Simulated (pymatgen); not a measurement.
# Diffraction lines of ZnCr₂S₄

ZnCr₂S₄ is orthorhombic, space group Imma (No. 74). The X-ray powder pattern was calculated from the crystal structure from 0° to 45° for Cu Kα₁ radiation (1.5406 Å) (kinematic theory, neutral, spherical atoms, B factors of 1.3 to 1.4 Å²). Lines under 0.5 % of the strongest are left out.

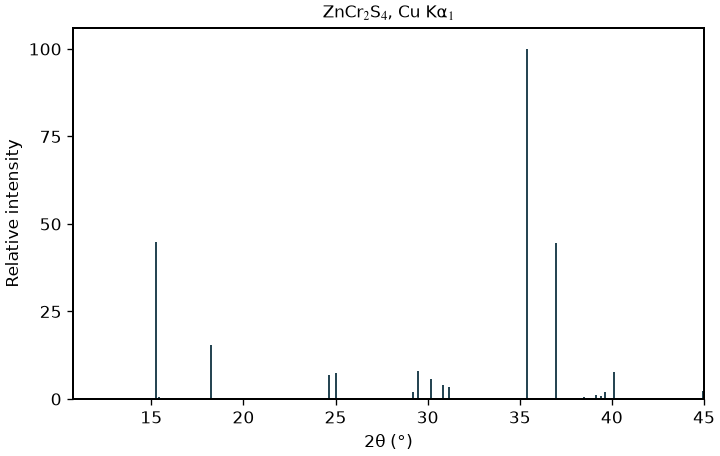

## Exercises

1. What d belongs to the highest line, at 2θ = 35.41°?
2. Where would the line at 15.27° stand with Co Kα radiation (1.79026 Å)?
3. How many lines reach a fifth of the strongest?

## Answers

1. d = λ / (2 sin θ) = 1.5406 / (2 × sin 17.710°) = 2.532 Å; the planes are (220).
2. The spacing stays at 5.797 Å, so sin θ = 1.79026 / (2 × 5.797) = 0.1544 and 2θ = 17.8°.
3. Three: at 15.3°, 35.4° and 37.0°.

Measured cost: 1.4 s on 1 thread of Arm Neoverse V2, shared host (pymatgen, X-ray powder pattern, ZnCr2S4).
